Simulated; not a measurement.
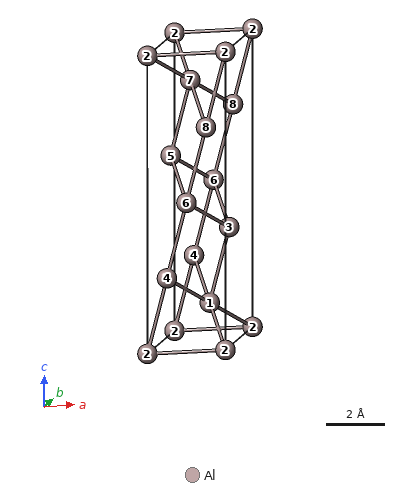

The input geometry (ball-and-stick view of the cell of the calculation, seen slightly off an axis; atoms are numbered from 1 in the order of the input). An atom can appear more than once, as a periodic image.

## Single-point calculation, with input and output: Al

- system: Al (Im-3m, 8 atoms in the cell)
- method: DFT r2SCAN, scalar-relativistic, plane waves, PAW, no spin polarisation

The structure derives from a Materials Project entry. It belongs to a series of runs on one base structure; here: the relaxed cell repeated 8 times. Figures and captions count atoms from 1; the log counts them from 0 in places.

**Input**
```yaml
crystal:
  lattice:
    - [-1.5943685756, 1.5943685756, -1.5943685756]
    - [-3.1887371512, -3.1887371512, 0.0]
    - [-4.7831057268, 4.7831057268, 7.9718428779]
  atoms:
    - { symbol: Al, position: [0.625, 0.5, 0.125] }
    - { symbol: Al, position: [0.0, 0.0, 0.0] }
    - { symbol: Al, position: [0.875, 0.5, 0.375] }
    - { symbol: Al, position: [0.25, 0.0, 0.25] }
    - { symbol: Al, position: [0.125, 0.5, 0.625] }
    - { symbol: Al, position: [0.5, 0.0, 0.5] }
    - { symbol: Al, position: [0.375, 0.5, 0.875] }
    - { symbol: Al, position: [0.75, 0.0, 0.75] }
basis:
  ecutwfc: 500
kpoints:
  mp_grid: { grid: [21, 13, 6] }
hamiltonian:
  xc: r2scan
scf:
  occupations: { method: gaussian, width: 0.15 }
output:
  forces: true
  stress: true
  eigenvalues: true
  write_density: true
  write_potential: true
  elf: true
  volumetric_format: npy
```

Run on 2 threads of Arm Neoverse V2, 24 GiB of memory available, shared host.

Launch command:
```bash
dft run input.yaml --threads 2 --pin off --max-ram 5120MiB --backend cpu --events-out ev --progress --plain --runs-dir out
```

**What the program printed**
```
Engine: dft, aarch64-unknown-linux-gnu
Pseudopotentials: kind: paw
Pseudopotential: Al, paw, valence charge 3, recommended cutoff 500 eV (meta_gga), Al.paw
Functional definition: r2SCAN
  parameter k0 = 0.174
  parameter k1 = 0.065
  parameter a1 = 4.9479
  exchange = r2scan_x(k0 = k0, k1 = k1, a1 = a1)
  correlation = r2scan_c
Crystal: 8 atoms, lattice volume = 129.693 Å³
Basis set: ecut = 500 eV, 3245 PW (Γ), exchange–correlation on 96×144×320 points (64 copies of the dense FFT grid, shifted against one another)
Bands: 20, of which v1, the nominal top of the filled ones, is band 12 counted from 1 (11 counted from 0)
Symmetry: 32 space group operations
Space group: Im-3m (ITA 229), of the structure as read, at distance tolerance 5.1e-5 Å
k-points: 448 of 1638
Non-local potential: Al, projectors of the file, l = 0: 2, l = 1: 2, l = 2: 1
PAW form: soft (Blöchl's): semilocal exchange-correlation on the pseudo side does not see the compensation charge
PAW frozen core: Al, regenerated for the run's functional (the file was generated under x = pbe(κ = 0.804, μ = 0.2195149727645171), c = pbe(β = 0.06672455060314922))
PAW one-centre angular grid: Al, 302 points (default); XC on 160 Gauss nodes
Initial density: superposition of atomic densities (neutral atoms: chi_scale 0, normalization atom), corrected by the library's trained network
Initial wavefunctions: pseudopotential atomic-orbital guess
Functional: x = r2scan, c = r2scan; τ floored in thin density (d = 2e-4 eV/Å³)
SCF iter   1: F=—  HF=-4322.348080 eV  |F-HF|=—  |Δ(HF+E_count)|=         —  Δρ=4.08e-3  dr2=2.42e-2  dr2_τ=3.41e-2  ethr=1.77e-3  ⟨swp⟩=6.7  Hψ=51325  notcnv=0
preconditioner: auto → Kerker (q_TF=auto, 2.060 Å⁻¹)  [metal: Δε(μ)=0.003 eV  Ē_g=7.387 eV  σ=0.150 eV  W_gap=0.01  n_scr=16 (ndim 8)  ℏωp=16.0 eV  f_vac=0.000  D(μ)=3.14/eV (n_scr^D=16)]
SCF iter   2: F=—  HF=-4322.404175 eV  |F-HF|=—  |Δ(HF+E_count)|=   5.61e-2  Δρ=3.54e-3  dr2=1.81e-2  dr2_τ=3.99e-5  ethr=1.01e-4  ⟨swp⟩=2.0  Hψ=17969  notcnv=0  defer=2
SCF iter   3: F=—  HF=-4322.399281 eV  |F-HF|=—  |Δ(HF+E_count)|=   4.89e-3  Δρ=3.81e-4  dr2=1.47e-4  dr2_τ=1.10e-5  ethr=7.56e-5  ⟨swp⟩=1.0  Hψ=8072  notcnv=0  defer=2
SCF iter   4: F=—  HF=-4322.399374 eV  |F-HF|=—  |Δ(HF+E_count)|=   9.39e-5  Δρ=3.10e-4  dr2=1.41e-4  dr2_τ=1.89e-6  ethr=6.14e-7  ⟨swp⟩=2.0  Hψ=13459  notcnv=0  defer=2
SCF iter   5: F=—  HF=-4322.399301 eV  |F-HF|=—  |Δ(HF+E_count)|=   7.29e-5  Δρ=6.43e-5  dr2=5.01e-6  dr2_τ=1.07e-8  ethr=5.87e-7  ⟨swp⟩=2.0  Hψ=13374  notcnv=0  defer=2
SCF iter   6: F=—  HF=-4322.399304 eV  |F-HF|=—  |Δ(HF+E_count)|=   2.68e-6  Δρ=2.53e-5  dr2=8.00e-7  dr2_τ=1.36e-9  ethr=2.09e-8  ⟨swp⟩=1.0  Hψ=8072  notcnv=0  defer=2
SCF iter   7: F=-4322.399304 eV  HF=-4322.399304 eV  |F-HF|=1.13e-9  |Δ(HF+E_count)|=   5.26e-9  Δρ=5.14e-6  dr2=3.39e-8  dr2_τ=3.95e-11  ethr=4.17e-10  ⟨swp⟩=9.2  Hψ=53679  notcnv=0
SCF 1 converged in 7 iterations: F = -4322.399304 eV  dr2 = 3.39e-8
  Residual-converged pass: ⟨swp⟩=1.0  Hψ=10753  notcnv=0  max |occ|·‖R‖ = 7.0e-9 eV (tolerance 1.0e-8 eV)  dr2=3.39e-8  dr2_τ=3.95e-11  dr2_onsite=3.27e-9  max |Δocc| = 2.6e-11
  greatest PAW one-centre occupation: 0.450 electrons in one spin orbital (limit 2), on the Al atom at site 7 (counted from 0), in its partial waves of l = 0
SCF converged after 7 iterations
Free energy (F): -4322.399304 eV
Harris-Foulkes:  -4322.399304 eV  (|F-HF|=1.13e-9)
Internal energy: -4322.364039 eV  (E = F + TS)
E sigma→0 (E₀):  -4322.381672 eV
Entropy (-TS):   -0.035265 eV (-4.408 meV/atom)
Fermi energy:    8.176660 eV
--- Per-component energies (eV) ---
  E_band       = 82.053862
  E_kinetic    = 185.321019
  E_local      = 84.834174  (includes V_loc(G=0)·N_el)
  E_nonlocal   = 77.774238
  E_hartree    = 0.660670
  E_xc         = -294.180647
  E_vxc        = -250.009442  (∫ρ·V_xc dr)
  E_paw        = -3784.669016  (= ΣΔE_a)
  E_vpaw       = -27.126302  (= ΣTr[D̂ρ^β])
  E_aug_tail   = -0.000006  (compensation charges beyond the density's cutoff)
  E_vtau       = 9.938782  (kinetic-family band-sum trace: ∫τ·v_τ [+ j·A + Jᵃ·Aᵃ] dr)
  E_ewald      = -591.623606
  E_core_change = -0.480864  (= ΣΔE_core)
  E_smearing   = -0.035265  (= −TS)
  E_closure    = 0.000000  (closes the sum)
  Σ components = -4322.399304   (vs F -4322.399304, Δ=0.00e0)
--- Forces (eV/Å), atoms counted from 1 ---
  atom   1  Al     0.00000000     0.00000000     0.00000000
  atom   2  Al    -0.00000000     0.00000000     0.00000000
  atom   3  Al    -0.00000000    -0.00000000    -0.00000000
  atom   4  Al     0.00000000     0.00000000     0.00000000
  atom   5  Al    -0.00000000     0.00000000     0.00000000
  atom   6  Al     0.00000000     0.00000000     0.00000000
  atom   7  Al    -0.00000000     0.00000000    -0.00000000
  atom   8  Al     0.00000000     0.00000000     0.00000000
  max |Σ_I F_I| component: 1.12e-28 eV/Å
--- Stress (GPa, compression-positive) ---
       -0.031863       0.167666      -0.038398
        0.167666      -0.031863       0.038398
       -0.038398       0.038398      -0.090017
  P = ⅓ Tr σ = -0.0512 GPa (-0.512 kbar)
--- Band table (eV; the first three rows and the last of 448) ---
  k-point 0: bands = ["-3.8128", "-2.3691", "-2.3691", "1.8732", "1.8732", "3.3829", "4.1473", "4.7360", "4.7360", "5.4830", "5.4830", "8.8002", "8.8002", "8.9380", "8.9380", "9.7673", "9.7673", "15.5069", "15.5069", "16.0507"]
  k-point 1: bands = ["-3.7725", "-2.8087", "-1.8513", "0.9821", "2.8314", "3.4204", "4.1861", "4.3224", "5.0944", "5.2250", "5.8611", "7.7515", "7.9348", "8.9273", "9.7400", "10.2694", "10.6765", "14.2207", "14.9054", "15.9500"]
  k-point 2: bands = ["-3.6517", "-3.1694", "-1.2560", "0.1621", "3.5331", "3.8479", "3.9840", "4.3020", "4.7600", "5.7894", "5.7894", "7.1444", "7.1520", "8.1666", "10.7536", "11.6494", "11.6755", "12.9965", "13.7686", "14.5978"]
  k-point 447: bands = ["2.5047", "3.0042", "3.0434", "3.2787", "3.5682", "3.7771", "4.6070", "4.8481", "4.9859", "5.1635", "5.3800", "5.4773", "6.3445", "6.8756", "8.5814", "8.6228", "9.6313", "9.6985", "9.8749", "10.4033"]
```

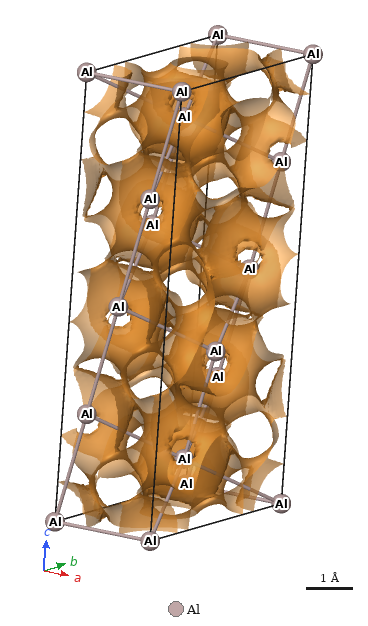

Isosurface of the ELF at 0.55 (orange), seen at an oblique angle. Core shells and regions of very low density are left out. Sticks mark near contacts. The outline is the calculation cell. Along the contacts the grid gives the following. Al–Al (2.76 Å): the ELF peaks at about 0.65 between the atoms. In a PAW calculation such maps are meaningful between the atoms, not at the nuclei.

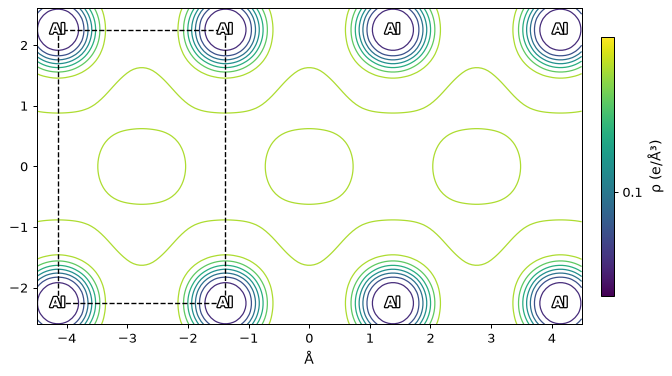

Valence electron density on the (001) plane of the calculation cell. Atoms in the plane: Al. Al–Al (2.76 Å): the density is about 0.21 e/Å³ at the midpoint. Away from the nuclei the density in this plane falls to 0.17 e/Å³ at its lowest.

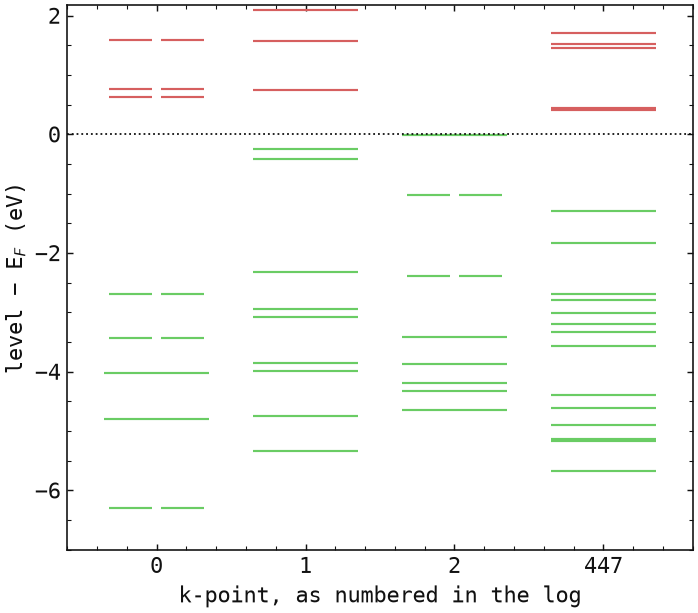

Kohn–Sham levels near the Fermi level (dotted) at the few k-points that the log prints; levels within 0.02 eV of each other stand side by side. The system is metallic on the full mesh.

**Results in brief**

```csv
quantity,value
outcome,converged
space group (tolerance 0.01 Å),Im-3m (229)
electrons treated,24
free energy,−4322.3993 eV
Fermi energy,8.177 eV
gap on the k-point mesh,none (metallic)
pressure,−0.05 GPa
largest force (length of the vector),under 0.001 eV/Å
wall time,66 s (CPU time 2.2 min)
peak memory,1.5 GiB
```
